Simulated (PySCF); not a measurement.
# C6H11FN radical: fields and orbitals, part 3 of 4

Aim: take C6H11FN radical and analyse its density (charges, bond critical points, surface potential), see where an electron leaves and enters and measure its response to a uniform field.

PySCF 2.14.0; Gaussian basis, gas phase.

## 4. Removing and adding an electron (BP86/def2-svp)

Input file input.py:

```python
import numpy as np
from pyscf import gto, scf, dft
from pyscf.scf import atom_ks, atom_hf
from scipy.linalg import block_diag

def solve(mol, dm0=None, hcore=None):
    mf = (dft.UKS if mol.spin else dft.RKS)(mol, xc='bp86')
    mf.grids.level = 3
    mf = mf.density_fit(auxbasis='def2-universal-jkfit')
    mf.conv_tol, mf.max_cycle = 1e-8, 80
    if hcore is not None:
        mf.get_hcore = lambda *args: hcore
    mf.kernel(dm0)
    if not mf.converged:
        mf = mf.newton().run(mf.mo_coeff, mf.mo_occ, max_cycle=30)
    assert mf.converged, 'SCF not converged'
    return mf

mol = gto.M(atom='''
C     -2.94434     1.32346     0.09930
C     -1.99188     0.17989     0.15888
C     -0.83413     0.13580    -0.48164
C      0.13075    -1.00050    -0.42107
F     -0.43037    -2.10434     0.18450
C      1.40072    -0.60079     0.39016
N      2.20411     0.26208    -0.35707
C      2.49612     1.52715     0.17661
H     -2.54633     2.13558    -0.50398
H     -3.89190     0.99735    -0.32851
H     -3.14901     1.69363     1.10347
H     -2.30258    -0.66330     0.76141
H     -0.48874     0.96153    -1.08785
H      0.44313    -1.31358    -1.42459
H      1.08434    -0.20849     1.37275
H      1.94459    -1.54548     0.54047
H      3.58563     1.63106     0.25470
H      2.18082     2.29606    -0.53949
H      2.04121     1.72996     1.15717
''', basis='def2-svp', charge=0, spin=1, verbose=4)
mf = solve(mol)
out = dict(e0=mf.e_tot, dm0=mf.make_rdm1(), c=mf.mo_coeff, occ=mf.mo_occ, eps=mf.mo_energy)
for name, dq, spin in [('cation', 1, 0), ('anion', -1, 0)]:
    ion = mol.copy().set(charge=mol.charge + dq, spin=spin).build()
    mi = solve(ion)
    if spin and dq > 0 and mol.nao < 130:
        c, _, stable, _ = mi.stability(return_status=True)
        if not stable:
            mi = solve(ion, mi.make_rdm1(c, mi.mo_occ))
    print(name, 'vertical energy change / eV', (mi.e_tot - mf.e_tot) * 27.211386)
    out.update({'e_' + name: mi.e_tot, 'dm_' + name: mi.make_rdm1(), 's2_' + name: mi.spin_square()[0], 'eps_' + name: mi.mo_energy, 'occ_' + name: mi.mo_occ})
# spherically averaged free atoms, for the promolecule
atm = atom_ks.get_atm_nrks(mol, xc='bp86')
pro = block_diag(*[(atm[a[0]][2] * atm[a[0]][3]) @ atm[a[0]][2].T for a in mol._atom])
np.savez('result.npz', pro=pro, **out)
```

Launch:

```
OMP_NUM_THREADS=1 python input.py
```

Log:

```text
[ENV] PYSCF_TMPDIR <dir>
[ENV] PYSCF_MAX_MEMORY 1650
[INPUT] verbose = 4
[INPUT] num. atoms = 19
[INPUT] num. electrons = 63
[INPUT] charge = 0
[INPUT] spin (= nelec alpha-beta = 2S) = 1
[INPUT] symmetry False subgroup None
[INPUT] Mole.unit = angstrom
[INPUT] Symbol           X                Y                Z      unit          X                Y                Z       unit  Magmom
[INPUT]  1 C     -2.944340000000   1.323460000000   0.099300000000 AA   -5.563996217602   2.500976936817   0.187649804169 Bohr   0.0
[INPUT]  2 C     -1.991880000000   0.179890000000   0.158880000000 AA   -3.764107672999   0.339942832548   0.300239686671 Bohr   0.0
[INPUT]  3 C     -0.834130000000   0.135800000000  -0.481640000000 AA   -1.576277252283   0.256624807716  -0.910167690636 Bohr   0.0
[INPUT]  4 C      0.130750000000  -1.000500000000  -0.421070000000 AA    0.247081690787  -1.890670987627  -0.795706979271 Bohr   0.0
[INPUT]  5 F     -0.430370000000  -2.104340000000   0.184500000000 AA   -0.813281432229  -3.976626272967   0.348654469982 Bohr   0.0
[INPUT]  6 C      1.400720000000  -0.600790000000   0.390160000000 AA    2.646977177201  -1.135328558377   0.737295544760 Bohr   0.0
[INPUT]  7 N      2.204110000000   0.262080000000  -0.357070000000 AA    4.165164248415   0.495259422726  -0.674764507298 Bohr   0.0
[INPUT]  8 C      2.496120000000   1.527150000000   0.176610000000 AA    4.716983174049   2.885895251130   0.333744530859 Bohr   0.0
[INPUT]  9 H     -2.546330000000   2.135580000000  -0.503980000000 AA   -4.811866322764   4.035661317099  -0.952384172258 Bohr   0.0
[INPUT] 10 H     -3.891900000000   0.997350000000  -0.328510000000 AA   -7.354625104195   1.884718350335  -0.620793929181 Bohr   0.0
[INPUT] 11 H     -3.149010000000   1.693630000000   1.103470000000 AA   -5.950766463517   3.200496856347   2.085256086674 Bohr   0.0
[INPUT] 12 H     -2.302580000000  -0.663300000000   0.761410000000 AA   -4.351245579901  -1.253455338424   1.438856368505 Bohr   0.0
[INPUT] 13 H     -0.488740000000   0.961530000000  -1.087850000000 AA   -0.923584746120   1.817028360553  -2.055738564608 Bohr   0.0
[INPUT] 14 H      0.443130000000  -1.313580000000  -1.424590000000 AA    0.837394337579  -2.482306442706  -2.692084939794 Bohr   0.0
[INPUT] 15 H      1.084340000000  -0.208490000000   1.372750000000 AA    2.049105625911  -0.393988999711   2.594121537497 Bohr   0.0
[INPUT] 16 H      1.944590000000  -1.545480000000   0.540470000000 AA    3.674742524568  -2.920533930993   1.021340278544 Bohr   0.0
[INPUT] 17 H      3.585630000000   1.631060000000   0.254700000000 AA    6.775858684024   3.082256692733   0.481313243927 Bohr   0.0
[INPUT] 18 H      2.180820000000   2.296060000000  -0.539490000000 AA    4.121152526974   4.338924565569  -1.019488346942 Bohr   0.0
[INPUT] 19 H      2.041210000000   1.729960000000   1.157170000000 AA    3.857327862723   3.269150606453   2.186734379563 Bohr   0.0

nuclear repulsion = 373.237945779126
number of shells = 81
number of NR pGTOs = 269
number of NR cGTOs = 167
basis = def2-svp
ecp = {}

******** <class 'pyscf.df.df_jk.DFUKS'> ********
method = DFUKS
initial guess = minao
damping factor = 0
level_shift factor = 0
DIIS = <class 'pyscf.scf.diis.CDIIS'>
diis_start_cycle = 1
diis_space = 8
diis_damp = 0
SCF conv_tol = 1e-08
SCF conv_tol_grad = None
SCF max_cycles = 80
direct_scf = False
number electrons alpha = 32  beta = 31
XC library pyscf.dft.libxc version 7.0.0
    S. Lehtola, C. Steigemann, M. J.T. Oliveira, and M. A.L. Marques.,  SoftwareX 7, 1–5 (2018)
XC functionals = bp86
    A. D. Becke.,  Phys. Rev. A 38, 3098 (1988)
    J. P. Perdew.,  Phys. Rev. B 33, 8822 (1986)
radial grids:
    Treutler-Ahlrichs [JCP 102, 346 (1995); DOI:10.1063/1.469408] (M4) radial grids

becke partition: Becke, JCP 88, 2547 (1988); DOI:10.1063/1.454033
pruning grids: <function nwchem_prune at 0x7f4622d43d80>
grids dens level: 3
symmetrized grids: False
atomic radii adjust function: <function treutler_atomic_radii_adjust at 0x7f4622d882c0>
small_rho_cutoff = 0
Set gradient conv threshold to 0.0001
tot grids = 220760
init E= -389.973906357862
[... the frontier-level lines of each cycle are left out ...]


cycle= 1 E= -389.35692855607  delta_E= 0.617  |g|= 0.462  |ddm|= 3.17
cycle= 2 E= -389.23697603183  delta_E= 0.12  |g|= 0.726  |ddm|= 1.48
cycle= 3 E= -389.452964892309  delta_E= -0.216  |g|= 0.119  |ddm|= 0.946
cycle= 4 E= -389.458254541927  delta_E= -0.00529  |g|= 0.0539  |ddm|= 0.171
cycle= 5 E= -389.459559121607  delta_E= -0.0013  |g|= 0.0222  |ddm|= 0.0694
cycle= 6 E= -389.459804897776  delta_E= -0.000246  |g|= 0.00516  |ddm|= 0.0257
cycle= 7 E= -389.45981810632  delta_E= -1.32e-05  |g|= 0.00124  |ddm|= 0.00776
cycle= 8 E= -389.459818989261  delta_E= -8.83e-07  |g|= 0.000564  |ddm|= 0.00296
cycle= 9 E= -389.459819079847  delta_E= -9.06e-08  |g|= 0.00018  |ddm|= 0.000851
cycle= 10 E= -389.459819125727  delta_E= -4.59e-08  |g|= 4.06e-05  |ddm|= 0.000289
cycle= 11 E= -389.459819126495  delta_E= -7.68e-10  |g|= 2.26e-05  |ddm|= 8.33e-05
Extra cycle  E= -389.459819126205  delta_E= 2.9e-10  |g|= 3.47e-05  |ddm|= 6.23e-05
converged SCF energy = -389.459819126205  <S^2> = 0.75265944  2S+1 = 2.0026577

******** <class 'pyscf.df.df_jk.DFRKS'> ********
method = DFRKS
initial guess = minao
damping factor = 0
level_shift factor = 0
DIIS = <class 'pyscf.scf.diis.CDIIS'>
diis_start_cycle = 1
diis_space = 8
diis_damp = 0
SCF conv_tol = 1e-08
SCF conv_tol_grad = None
SCF max_cycles = 80
direct_scf = False
XC library pyscf.dft.libxc version 7.0.0
    S. Lehtola, C. Steigemann, M. J.T. Oliveira, and M. A.L. Marques.,  SoftwareX 7, 1–5 (2018)
XC functionals = bp86
    A. D. Becke.,  Phys. Rev. A 38, 3098 (1988)
    J. P. Perdew.,  Phys. Rev. B 33, 8822 (1986)
radial grids:
    Treutler-Ahlrichs [JCP 102, 346 (1995); DOI:10.1063/1.469408] (M4) radial grids

becke partition: Becke, JCP 88, 2547 (1988); DOI:10.1063/1.454033
pruning grids: <function nwchem_prune at 0x7f4622d43d80>
grids dens level: 3
symmetrized grids: False
atomic radii adjust function: <function treutler_atomic_radii_adjust at 0x7f4622d882c0>
small_rho_cutoff = 0
Set gradient conv threshold to 0.0001
Initial guess from minao.
tot grids = 220760
...
Extra cycle  E= -389.46629186269  delta_E= 3.72e-10  |g|= 4.89e-05  |ddm|= 0.000133
converged SCF energy = -389.46629186269
anion vertical energy change / eV -0.17613213096559768
Spherically averaged atomic KS for {'F', 'H', 'N', 'C'}

******** <class 'pyscf.scf.atom_ks.AtomSphAverageRKS'> ********
method = AtomSphAverageRKS
initial guess = vsap
damping factor = 0
level_shift factor = 0
diis_start_cycle = 1
diis_space = 12
SCF conv_tol = 1e-09
SCF conv_tol_grad = None
SCF max_cycles = 50
direct_scf = True
direct_scf_tol = 1e-13
XC library pyscf.dft.libxc version 7.0.0
    S. Lehtola, C. Steigemann, M. J.T. Oliveira, and M. A.L. Marques.,  SoftwareX 7, 1–5 (2018)
XC functionals = bp86
    A. D. Becke.,  Phys. Rev. A 38, 3098 (1988)
    J. P. Perdew.,  Phys. Rev. B 33, 8822 (1986)
radial grids:
    Treutler-Ahlrichs [JCP 102, 346 (1995); DOI:10.1063/1.469408] (M4) radial grids

becke partition: Becke, JCP 88, 2547 (1988); DOI:10.1063/1.454033
pruning grids: <function nwchem_prune at 0x7f4622d43d80>
grids dens level: 3
symmetrized grids: False
atomic radii adjust function: <function treutler_atomic_radii_adjust at 0x7f4622d882c0>
User specified grid scheme (100, 434)
small_rho_cutoff = 0
Set gradient conv threshold to 3.16228e-05
tot grids = 24752
init E= 335.51294597238
cycle= 1 E= 335.497624529415  delta_E= -0.0153  |g|=    0  |ddm|= 0.659
cycle= 2 E= 335.49166612913  delta_E= -0.00596  |g|=    0  |ddm|= 0.401
cycle= 3 E= 335.48766534699  delta_E= -0.004  |g|=    0  |ddm|= 0.198
cycle= 4 E= 335.487474055383  delta_E= -0.000191  |g|=    0  |ddm|= 0.0714
cycle= 5 E= 335.487344770458  delta_E= -0.000129  |g|=    0  |ddm|= 0.0357
cycle= 6 E= 335.487338844918  delta_E= -5.93e-06  |g|=    0  |ddm|= 0.0126
cycle= 7 E= 335.487334847259  delta_E= -4e-06  |g|=    0  |ddm|= 0.00627
cycle= 8 E= 335.487334664541  delta_E= -1.83e-07  |g|=    0  |ddm|= 0.0022
cycle= 9 E= 335.48733454132  delta_E= -1.23e-07  |g|=    0  |ddm|= 0.0011
cycle= 10 E= 335.48733453569  delta_E= -5.63e-09  |g|=    0  |ddm|= 0.000387
cycle= 11 E= 335.487334531894  delta_E= -3.8e-09  |g|=    0  |ddm|= 0.000193
cycle= 12 E= 335.487334531646  delta_E= -2.48e-10  |g|=    0  |ddm|= 2.4e-05
Extra cycle  E= 335.487334531616  delta_E= -3e-11  |g|=    0  |ddm|= 2.83e-05
Atomic HF for atom  C  converged. SCF energy = 335.487334531616

******** <class 'pyscf.scf.atom_ks.AtomSphAverageRKS'> ********
method = AtomSphAverageRKS
initial guess = vsap
damping factor = 0
level_shift factor = 0
diis_start_cycle = 1
diis_space = 12
SCF conv_tol = 1e-09
SCF conv_tol_grad = None
SCF max_cycles = 50
direct_scf = True
direct_scf_tol = 1e-13
XC library pyscf.dft.libxc version 7.0.0
    S. Lehtola, C. Steigemann, M. J.T. Oliveira, and M. A.L. Marques.,  SoftwareX 7, 1–5 (2018)
XC functionals = bp86
    A. D. Becke.,  Phys. Rev. A 38, 3098 (1988)
    J. P. Perdew.,  Phys. Rev. B 33, 8822 (1986)
radial grids:
    Treutler-Ahlrichs [JCP 102, 346 (1995); DOI:10.1063/1.469408] (M4) radial grids

becke partition: Becke, JCP 88, 2547 (1988); DOI:10.1063/1.454033
pruning grids: <function nwchem_prune at 0x7f4622d43d80>
grids dens level: 3
symmetrized grids: False
atomic radii adjust function: <function treutler_atomic_radii_adjust at 0x7f4622d882c0>
User specified grid scheme (100, 434)
small_rho_cutoff = 0
Set gradient conv threshold to 3.16228e-05
tot grids = 25232
init E= 273.630356810445
cycle= 1 E= 273.629938580826  delta_E= -0.000418  |g|=    0  |ddm|= 0.0993
cycle= 2 E= 273.630014016556  delta_E= 7.54e-05  |g|=    0  |ddm|= 0.0781
cycle= 3 E= 273.629198698794  delta_E= -0.000815  |g|=    0  |ddm|= 0.039
cycle= 4 E= 273.629198739351  delta_E= 4.06e-08  |g|=    0  |ddm|= 0.00187
cycle= 5 E= 273.62919827331  delta_E= -4.66e-07  |g|=    0  |ddm|= 0.000934
cycle= 6 E= 273.629198273332  delta_E= 2.2e-11  |g|=    0  |ddm|= 4.35e-05
Extra cycle  E= 273.629198273356  delta_E= 2.43e-11  |g|=    0  |ddm|= 4.55e-05
Atomic HF for atom  F  converged. SCF energy = 273.629198273356

******** <class 'pyscf.scf.atom_ks.AtomSphAverageRKS'> ********
method = AtomSphAverageRKS
initial guess = vsap
damping factor = 0
level_shift factor = 0
diis_start_cycle = 1
diis_space = 12
SCF conv_tol = 1e-09
SCF conv_tol_grad = None
SCF max_cycles = 50
direct_scf = True
direct_scf_tol = 1e-13
XC library pyscf.dft.libxc version 7.0.0
    S. Lehtola, C. Steigemann, M. J.T. Oliveira, and M. A.L. Marques.,  SoftwareX 7, 1–5 (2018)
XC functionals = bp86
    A. D. Becke.,  Phys. Rev. A 38, 3098 (1988)
    J. P. Perdew.,  Phys. Rev. B 33, 8822 (1986)
radial grids:
    Treutler-Ahlrichs [JCP 102, 346 (1995); DOI:10.1063/1.469408] (M4) radial grids

becke partition: Becke, JCP 88, 2547 (1988); DOI:10.1063/1.454033
pruning grids: <function nwchem_prune at 0x7f4622d43d80>
grids dens level: 3
symmetrized grids: False
atomic radii adjust function: <function treutler_atomic_radii_adjust at 0x7f4622d882c0>
User specified grid scheme (100, 434)
small_rho_cutoff = 0
Set gradient conv threshold to 3.16228e-05
tot grids = 24536
init E= 318.837147054735
cycle= 1 E= 318.832635911536  delta_E= -0.00451  |g|=    0  |ddm|= 0.372
cycle= 2 E= 318.830244806601  delta_E= -0.00239  |g|=    0  |ddm|= 0.268
cycle= 3 E= 318.826257867283  delta_E= -0.00399  |g|=    0  |ddm|= 0.133
cycle= 4 E= 318.826230666343  delta_E= -2.72e-05  |g|=    0  |ddm|= 0.0282
cycle= 5 E= 318.826186358199  delta_E= -4.43e-05  |g|=    0  |ddm|= 0.0141
cycle= 6 E= 318.82618605574  delta_E= -3.02e-07  |g|=    0  |ddm|= 0.00297
cycle= 7 E= 318.826185564678  delta_E= -4.91e-07  |g|=    0  |ddm|= 0.00148
cycle= 8 E= 318.82618556132  delta_E= -3.36e-09  |g|=    0  |ddm|= 0.000313
cycle= 9 E= 318.826185555822  delta_E= -5.5e-09  |g|=    0  |ddm|= 0.000125
cycle= 10 E= 318.82618555585  delta_E= 2.78e-11  |g|=    0  |ddm|= 2.96e-05
Extra cycle  E= 318.82618555582  delta_E= -2.96e-11  |g|=    0  |ddm|= 2.93e-05
Atomic HF for atom  N  converged. SCF energy = 318.82618555582

******** <class 'pyscf.scf.atom_ks.AtomSphAverageRKS'> ********
method = AtomSphAverageRKS
initial guess = vsap
damping factor = 0
level_shift factor = 0
diis_start_cycle = 1
diis_space = 12
SCF conv_tol = 1e-09
SCF conv_tol_grad = None
SCF max_cycles = 50
direct_scf = True
direct_scf_tol = 1e-13
XC library pyscf.dft.libxc version 7.0.0
    S. Lehtola, C. Steigemann, M. J.T. Oliveira, and M. A.L. Marques.,  SoftwareX 7, 1–5 (2018)
XC functionals = bp86
    A. D. Becke.,  Phys. Rev. A 38, 3098 (1988)
    J. P. Perdew.,  Phys. Rev. B 33, 8822 (1986)
radial grids:
    Treutler-Ahlrichs [JCP 102, 346 (1995); DOI:10.1063/1.469408] (M4) radial grids

becke partition: Becke, JCP 88, 2547 (1988); DOI:10.1063/1.454033
pruning grids: <function nwchem_prune at 0x7f4622d43d80>
grids dens level: 3
symmetrized grids: False
atomic radii adjust function: <function treutler_atomic_radii_adjust at 0x7f4622d882c0>
User specified grid scheme (100, 434)
small_rho_cutoff = 0
Set gradient conv threshold to 3.16228e-05
tot grids = 26240
init E= 372.784421898051
cycle= 1 E= 372.7743103646  delta_E= -0.0101  |g|=    0  |ddm|= 0.26
cycle= 2 E= 372.774171850296  delta_E= -0.000139  |g|=    0  |ddm|= 0.0303
cycle= 3 E= 372.774169595847  delta_E= -2.25e-06  |g|=    0  |ddm|= 0.00387
cycle= 4 E= 372.77416955948  delta_E= -3.64e-08  |g|=    0  |ddm|= 0.000491
cycle= 5 E= 372.774169558892  delta_E= -5.87e-10  |g|=    0  |ddm|= 6.24e-05
Extra cycle  E= 372.774169558883  delta_E= -9.44e-12  |g|=    0  |ddm|= 7.93e-06
Atomic HF for atom  H  converged. SCF energy = 372.774169558883
```

Run time: 6.1 min. Hardware: 1 thread of AMD EPYC (Zen 3), shared host; peak memory 0.73 GiB.

## 5. Post-processing

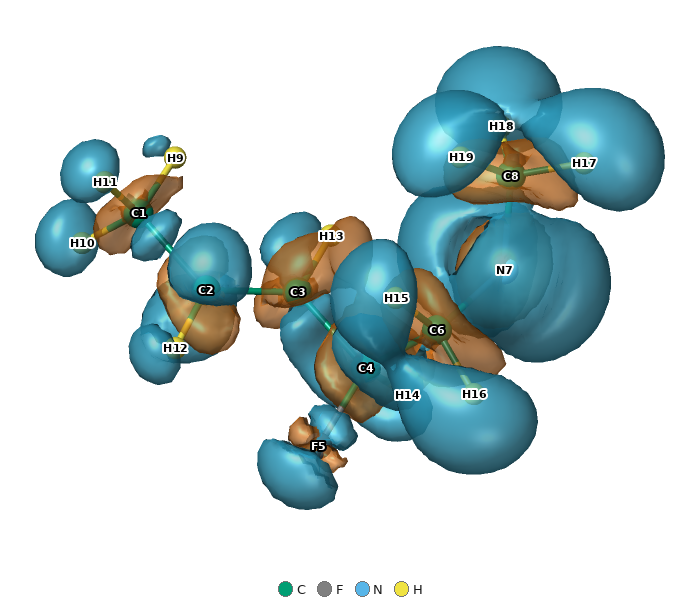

Fukui function f⁺ = ρ(N+1) − ρ(N) at fixed geometry, surfaces at ±0.01 e/Å³ (light blue positive, orange negative).

> Which atoms respond most to the addition of an electron?

f⁺ (Hirshfeld-condensed), largest first: N7 (0.28), H17 (0.09) and H18 (0.09); the vertical electron affinity is 0.18 eV (to the singlet anion, which needn't be its lowest state) (rough: the basis has no diffuse functions). Orbital relaxation makes it negative in places (0.32 e in all).

```json
{"atom": "C1", "f⁺": "+0.02", "charge": "−0.10"}
{"atom": "C2", "f⁺": "+0.05", "charge": "−0.04"}
{"atom": "C3", "f⁺": "0.00", "charge": "−0.07"}
{"atom": "C4", "f⁺": "+0.03", "charge": "+0.07"}
{"atom": "F5", "f⁺": "+0.04", "charge": "−0.09"}
{"atom": "C6", "f⁺": "+0.04", "charge": "−0.03"}
{"atom": "N7", "f⁺": "+0.28", "charge": "−0.10"}
{"atom": "C8", "f⁺": "+0.06", "charge": "−0.06"}
{"atom": "H9", "f⁺": "+0.01", "charge": "+0.04"}
{"atom": "H10", "f⁺": "+0.03", "charge": "+0.04"}
{"atom": "H11", "f⁺": "+0.02", "charge": "+0.04"}
{"atom": "H12", "f⁺": "+0.03", "charge": "+0.03"}
{"atom": "H13", "f⁺": "+0.01", "charge": "+0.04"}
{"atom": "H14", "f⁺": "+0.03", "charge": "+0.04"}
{"atom": "H15", "f⁺": "+0.05", "charge": "+0.02"}
{"atom": "H16", "f⁺": "+0.08", "charge": "+0.04"}
{"atom": "H17", "f⁺": "+0.09", "charge": "+0.05"}
{"atom": "H18", "f⁺": "+0.09", "charge": "+0.05"}
{"atom": "H19", "f⁺": "+0.06", "charge": "+0.03"}
```

```csv
atom,f⁻,f⁺,charge
C1,+0.03,+0.02,−0.10
C2,+0.09,+0.05,−0.04
C3,+0.05,0.00,−0.07
C4,+0.04,+0.03,+0.07
F5,+0.05,+0.04,−0.09
C6,+0.05,+0.04,−0.03
N7,+0.16,+0.28,−0.10
C8,+0.06,+0.06,−0.06
H9,+0.02,+0.01,+0.04
H10,+0.04,+0.03,+0.04
H11,+0.04,+0.02,+0.04
H12,+0.03,+0.03,+0.03
H13,+0.02,+0.01,+0.04
H14,+0.04,+0.03,+0.04
H15,+0.04,+0.05,+0.02
H16,+0.08,+0.08,+0.04
H17,+0.07,+0.09,+0.05
H18,+0.06,+0.09,+0.05
H19,+0.04,+0.06,+0.03
```

[end of part 3 of 4]
